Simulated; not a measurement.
# ScBiO₃: single-point calculation

- system: ScBiO₃ (R3c, 10 atoms in the cell)
- method: DFT PBEsol, scalar-relativistic, plane waves, PAW, no spin polarisation

The structure derives from a Materials Project entry. It belongs to a series of runs on one base structure; here: structure listed in a database for this formula (R3c, No. 161). Figures and captions count atoms from 1; the log counts them from 0 in places.

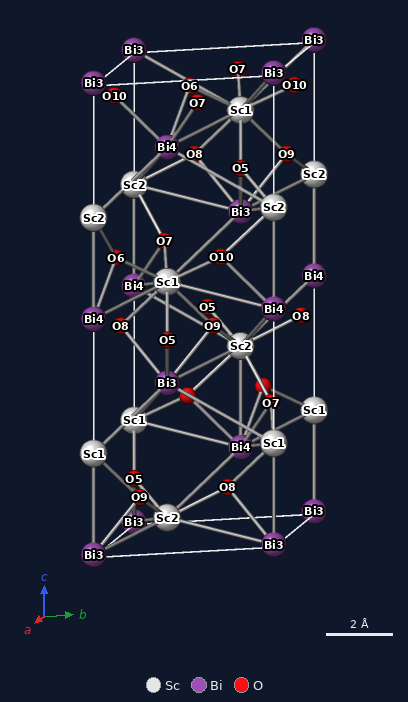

The input geometry (ball-and-stick view of the cell 3 times as large as that of the calculation, set on its symmetry axes, seen slightly off an axis; atoms are numbered from 1 in the order of the input). An atom can appear more than once, as a periodic image.

The input:
```yaml
crystal:
  lattice:
    - [2.8915550902, 1.6694401097, 4.886692219]
    - [-2.8915550902, 1.6694401097, 4.886692219]
    - [0.0, -3.3388802194, 4.886692219]
  atoms:
    - { symbol: Sc, position: [0.22052, 0.22052, 0.22052] }
    - { symbol: Sc, position: [0.72052, 0.72052, 0.72052] }
    - { symbol: Bi, position: [0.005769, 0.005769, 0.005769] }
    - { symbol: Bi, position: [0.505769, 0.505769, 0.505769] }
    - { symbol: O, position: [0.427408, 0.878754, 0.045974] }
    - { symbol: O, position: [0.378754, 0.927408, 0.545974] }
    - { symbol: O, position: [0.927408, 0.545974, 0.378754] }
    - { symbol: O, position: [0.878754, 0.045974, 0.427408] }
    - { symbol: O, position: [0.045974, 0.427408, 0.878754] }
    - { symbol: O, position: [0.545974, 0.378754, 0.927408] }
basis:
  ecutwfc: 420
kpoints:
  mp_grid: { grid: [6, 6, 6] }
hamiltonian:
  xc: pbesol
scf:
  occupations: { method: gaussian, width: 0.1 }
  lower_state_search: "off"
output:
  forces: true
  stress: true
  eigenvalues: true
```

Hardware: 1 thread of Arm Neoverse V1, 24 GiB of memory available, shared host.

Launch command:
```bash
dft run input.yaml --threads 1 --pin off --max-ram 2560MiB --backend cpu --events-out ev --progress --plain --runs-dir out
```

The program's output:
```
Engine: dft, aarch64-unknown-linux-gnu
Pseudopotentials: kind: paw
Pseudopotential: Sc, paw, valence charge 11, recommended cutoff 420 eV (normal), Sc.paw
Pseudopotential: Bi, paw, valence charge 15, recommended cutoff 420 eV (normal), Bi.paw
Pseudopotential: O, paw, valence charge 6, recommended cutoff 420 eV (normal), O.paw
Functional definition: PBEsol
  exchange = pbesol_x
  correlation = pbesol_c
Crystal: 10 atoms, lattice volume = 141.537 Å³
Basis set: ecut = 420 eV, 2759 PW (Γ), exchange–correlation on 80×80×80 points (8 copies of the dense FFT grid, shifted against one another)
Bands: 54, of which v1, the nominal top of the filled ones, is band 44 counted from 1 (43 counted from 0)
Symmetry: 6 space group operations
Space group: R3c (ITA 161), of the structure as read, at distance tolerance 5.2e-5 Å
k-points: 32 of 216 (time reversal used)
Non-local potential: Sc, projectors of the file, l = 0: 3, l = 1: 2, l = 2: 3, l = 3: 1
Non-local potential: Bi, projectors of the file, l = 0: 2, l = 1: 2, l = 2: 2, l = 3: 2
Non-local potential: O, projectors of the file, l = 0: 2, l = 1: 2, l = 2: 1
PAW form: soft (Blöchl's): semilocal exchange-correlation on the pseudo side does not see the compensation charge
PAW frozen core: Sc, regenerated for the run's functional, and the local potential with it (the file was generated under x = pbe(κ = 0.804, μ = 0.2195149727645171), c = pbe(β = 0.06672455060314922))
PAW frozen core: Bi, regenerated for the run's functional, and the local potential with it (the file was generated under x = pbe(κ = 0.804, μ = 0.2195149727645171), c = pbe(β = 0.06672455060314922))
PAW frozen core: O, regenerated for the run's functional, and the local potential with it (the file was generated under x = pbe(κ = 0.804, μ = 0.2195149727645171), c = pbe(β = 0.06672455060314922))
PAW one-centre angular grid: Sc, 590 points (default); XC on 64 Gauss nodes
PAW one-centre angular grid: Bi, 590 points (default); XC on 64 Gauss nodes
PAW one-centre angular grid: O, 110 points (default); XC on 64 Gauss nodes
Initial density: superposition of atomic densities (neutral atoms: chi_scale 0, normalization atom), corrected by the library's trained network
Initial wavefunctions: pseudopotential atomic-orbital guess
Functional: x = pbesol(κ = 0.804, μ = 0.12345679012345678), c = pbesol(β = 0.046)
SCF iter   1: F=—  HF=-32080.711662 eV  |F-HF|=—  |Δ(HF+E_count)|=         —  Δρ=1.67e-2  dr2=3.51e-1  ethr=1.77e-3  ⟨swp⟩=6.0  Hψ=6946  notcnv=0
preconditioner: auto → Resta (q_TF=auto, 2.521 Å⁻¹)  ε∞=3.7  [insulator: Δε(μ)=2.870 eV  Ē_g=17.287 eV  σ=0.100 eV  W_gap=1.00  n_scr=32 (ndim 8)  ℏωp=28.6 eV  f_vac=0.017  D(μ)=0.00/eV (n_scr^D=0)  ε∞_Penn≈3.7]
SCF iter   2: F=—  HF=-32080.638965 eV  |F-HF|=—  |Δ(HF+E_count)|=   7.27e-2  Δρ=5.98e-3  dr2=3.57e-2  ethr=3.98e-4  ⟨swp⟩=2.0  Hψ=3051  notcnv=0  defer=76
SCF iter   3: F=—  HF=-32080.631008 eV  |F-HF|=—  |Δ(HF+E_count)|=   7.96e-3  Δρ=1.42e-3  dr2=2.23e-3  ethr=4.05e-5  ⟨swp⟩=2.0  Hψ=2555  notcnv=0  defer=44
automatic band count: iteration 3 solves 53 bands in place of 54: the levels show a gap, and the empty bands left out lie too high to hold charge; the band table lists the bands solved (type scf.n_extra_bands for more)
SCF iter   4: F=—  HF=-32080.630971 eV  |F-HF|=—  |Δ(HF+E_count)|=   3.74e-5  Δρ=3.47e-4  dr2=1.30e-4  ethr=2.54e-6  ⟨swp⟩=2.1  Hψ=2869  notcnv=0  defer=44
SCF iter   5: F=—  HF=-32080.631020 eV  |F-HF|=—  |Δ(HF+E_count)|=   4.91e-5  Δρ=4.83e-5  dr2=4.13e-6  ethr=1.48e-7  ⟨swp⟩=2.0  Hψ=2237  notcnv=0  defer=44
SCF iter   6: F=—  HF=-32080.631032 eV  |F-HF|=—  |Δ(HF+E_count)|=   1.21e-5  Δρ=1.67e-5  dr2=4.82e-7  ethr=4.70e-9  ⟨swp⟩=2.0  Hψ=2845  notcnv=0  defer=48
SCF iter   7: F=-32080.631032 eV  HF=-32080.631032 eV  |F-HF|=8.85e-9  |Δ(HF+E_count)|=   3.96e-7  Δρ=3.28e-6  dr2=1.82e-8  ethr=1.14e-10  ⟨swp⟩=9.2  Hψ=7879  notcnv=0
SCF 1 converged in 7 iterations: F = -32080.631032 eV  dr2 = 1.82e-8
  greatest PAW one-centre occupation: 0.998 electrons in one spin orbital (limit 2), on the Sc atom at site 0 (counted from 0), in its partial waves of l = 0
SCF converged after 7 iterations
Free energy (F): -32080.631032 eV
Harris-Foulkes:  -32080.631032 eV  (|F-HF|=8.85e-9)
Internal energy: -32080.631032 eV  (E = F + TS)
E sigma→0 (E₀):  -32080.631032 eV
Fermi energy:    10.439515 eV
--- Per-component energies (eV) ---
  E_band       = -460.139330
  E_kinetic    = 2170.708446
  E_local      = -6297.042414  (includes V_loc(G=0)·N_el)
  E_nonlocal   = 1580.619161
  E_hartree    = 2106.386785
  E_xc         = -949.243697
  E_vxc        = -1112.345886  (∫ρ·V_xc dr)
  E_paw        = -23792.426535  (= ΣΔE_a)
  E_vpaw       = -1014.868586  (= ΣTr[D̂ρ^β])
  E_aug_tail   = 0.013792  (compensation charges beyond the density's cutoff)
  E_ewald      = -6900.295853
  E_core_change = 0.649282  (= ΣΔE_core)
  E_smearing   = -0.000000  (= −TS)
  E_closure    = 0.000000  (closes the sum)
  Σ components = -32080.631032   (vs F -32080.631032, Δ=0.00e0)
--- Forces (eV/Å), atoms counted from 1 ---
  atom   1  Sc    -0.00000000    -0.00000000    -0.04037653
  atom   2  Sc     0.00000000    -0.00000000    -0.04037653
  atom   3  Bi     0.00000000     0.00000000     0.26909293
  atom   4  Bi     0.00000000    -0.00000000     0.26909293
  atom   5  O     -0.05617373     0.00143724    -0.07623259
  atom   6  O      0.05617373     0.00143724    -0.07623259
  atom   7  O     -0.02684218    -0.04936649    -0.07623259
  atom   8  O      0.02933155     0.04792926    -0.07623259
  atom   9  O      0.02684218    -0.04936649    -0.07623259
  atom  10  O     -0.02933155     0.04792926    -0.07623259
  max |Σ_I F_I| component: 3.72e-5 eV/Å
--- Stress (GPa, compression-positive) ---
       -5.606549      -0.000000      -0.000000
       -0.000000      -5.606549       0.000000
       -0.000000       0.000000      -5.734684
  P = ⅓ Tr σ = -5.6493 GPa (-56.493 kbar)
--- Band table (eV; the first three rows and the last of 32) ---
  k-point 0: bands = ["-38.3722", "-38.3667", "-17.2606", "-17.2365", "-17.2365", "-17.1606", "-17.1371", "-17.1371", "-12.9101", "-12.9101", "-12.8390", "-12.8390", "-12.8202", "-12.8191", "-12.8191", "-12.7918", "-12.7791", "-12.7791", "-8.5815", "-7.1836", "-7.1836", "-7.1422", "-6.7129", "-6.7129", "-0.7928", "0.9303", "4.1850", "4.1850", "5.2366", "5.2976", "5.6836", "5.7349", "5.7349", "6.4263", "6.4263", "7.4123", "7.4123", "7.8671", "7.8702", "7.8702", "8.2657", "8.2657", "8.6412", "8.7017", "13.0645", "13.0645", "13.5504", "13.8360", "13.8360", "14.2358", "14.3299", "14.3299", "14.6137"]
  k-point 1: bands = ["-38.3719", "-38.3670", "-17.2555", "-17.2300", "-17.2285", "-17.1692", "-17.1439", "-17.1429", "-12.9057", "-12.9045", "-12.8405", "-12.8403", "-12.8236", "-12.8200", "-12.8154", "-12.7931", "-12.7839", "-12.7832", "-8.4846", "-7.2755", "-7.1630", "-7.1012", "-6.7720", "-6.7480", "-0.7342", "0.7210", "4.3121", "4.3557", "5.2324", "5.2906", "5.7069", "5.9175", "5.9383", "6.4999", "6.6267", "7.2203", "7.3833", "7.6325", "7.7812", "7.8646", "8.1254", "8.1330", "8.5857", "8.8539", "12.9626", "13.0945", "13.4315", "13.7204", "13.7752", "14.0764", "14.2301", "14.2467", "14.6670"]
  k-point 2: bands = ["-38.3708", "-38.3681", "-17.2404", "-17.2120", "-17.2081", "-17.1908", "-17.1623", "-17.1592", "-12.8924", "-12.8894", "-12.8504", "-12.8497", "-12.8211", "-12.8186", "-12.8116", "-12.7971", "-12.7947", "-12.7925", "-8.2179", "-7.5047", "-7.1048", "-7.0389", "-6.8962", "-6.8373", "-0.5412", "0.2643", "4.6405", "4.7138", "5.2668", "5.2995", "5.8044", "6.1605", "6.2571", "6.6439", "6.8869", "7.0994", "7.2562", "7.2945", "7.6544", "7.7629", "7.9332", "7.9833", "8.4210", "8.8897", "12.6796", "12.8014", "13.3949", "13.5895", "13.7088", "13.9176", "13.9973", "14.1809", "14.4193"]
  k-point 31: bands = ["-38.3694", "-38.3694", "-17.2127", "-17.2127", "-17.1871", "-17.1871", "-17.1871", "-17.1871", "-12.8676", "-12.8676", "-12.8676", "-12.8676", "-12.8088", "-12.8088", "-12.8068", "-12.8068", "-12.8068", "-12.8068", "-7.9050", "-7.9050", "-6.9596", "-6.9596", "-6.9596", "-6.9596", "-0.1499", "-0.1499", "5.2255", "5.2255", "5.2255", "5.2255", "5.8432", "5.8432", "6.7812", "6.7812", "6.7812", "6.7812", "6.8817", "6.8817", "7.6763", "7.6763", "7.6763", "7.6763", "8.8526", "8.8526", "12.5389", "12.5389", "13.7528", "13.7528", "13.7528", "13.7528", "14.2744", "14.2744", "14.4300"]
```

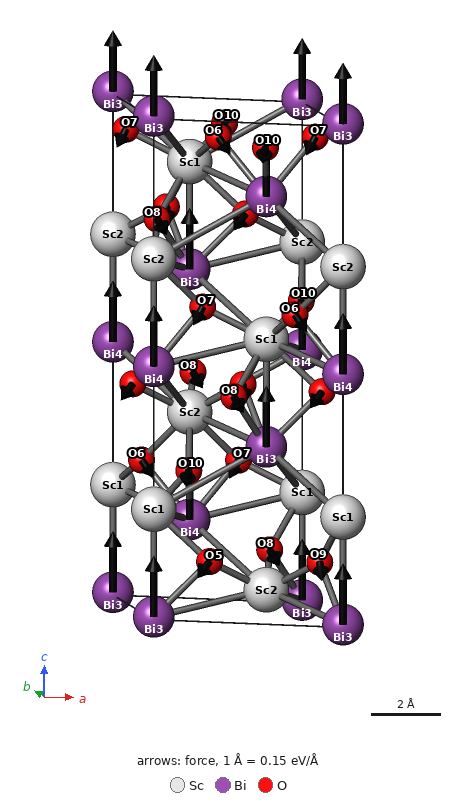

Forces on the atoms as black arrows (ball-and-stick view of the cell 3 times as large as that of the calculation, set on its symmetry axes, seen slightly off an axis; atoms are numbered from 1 in the order of the input). The largest act on Bi3, Bi4 (0.27 eV/Å); all 6 O atoms (0.09 eV/Å). The geometry is not a stationary point of this energy.

Results in brief:

- outcome: converged
- space group (tolerance 0.01 Å): R3c (161)
- electrons treated: 88
- free energy: −32080.6310 eV
- Fermi energy: 10.440 eV
- gap on the k-point mesh: 3.03 eV
- pressure: −5.65 GPa
- largest force (length of the vector): 0.269 eV/Å
- wall time: 27 s
- peak memory: 0.47 GiB

Remarks:

Spin–orbit coupling is left out, which matters for Bi. The cell is under a tension of 5.6 GPa at this level, so it is not at its equilibrium volume.
